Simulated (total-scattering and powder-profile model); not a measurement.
# ScBe₅: one structure, two pair distribution functions

ScBe₅ in the hexagonal space group P6/mmm, a = 4.537 Å and c = 3.530 Å (computed by DFT). Both functions were computed from this structure, cut at Q = 27 Å⁻¹.

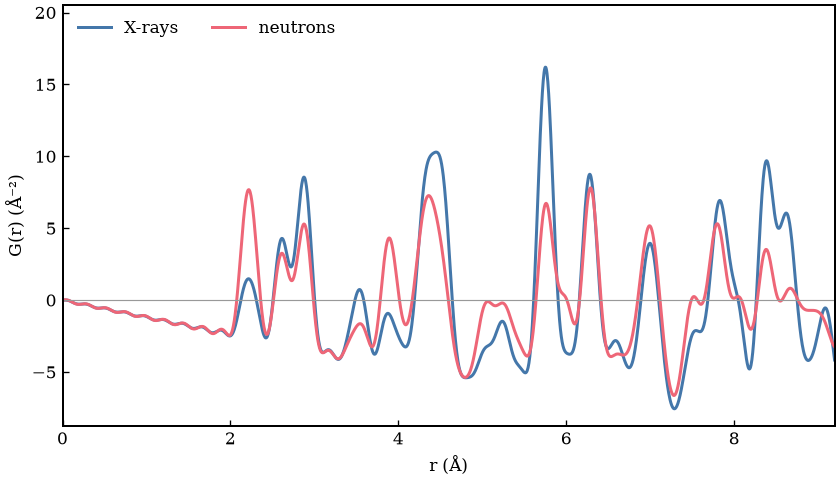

Every pair of atoms contributes at the same distance to both curves, but not with the same weight, since it counts by the product of what both atoms scatter. Sc–Sc pairs, nearest at 3.53 Å, have a weight of 9.44 with X-rays and 2.07 with neutrons (1 would be a pair of average scatterers). X-rays weigh atoms by their electrons (Sc 21 and Be 4), neutrons by nuclear scattering lengths (Sc 12.3 fm and Be 7.8 fm). The structure is taken as given: this run doesn't tell whether it is the form that the compound takes at room conditions.
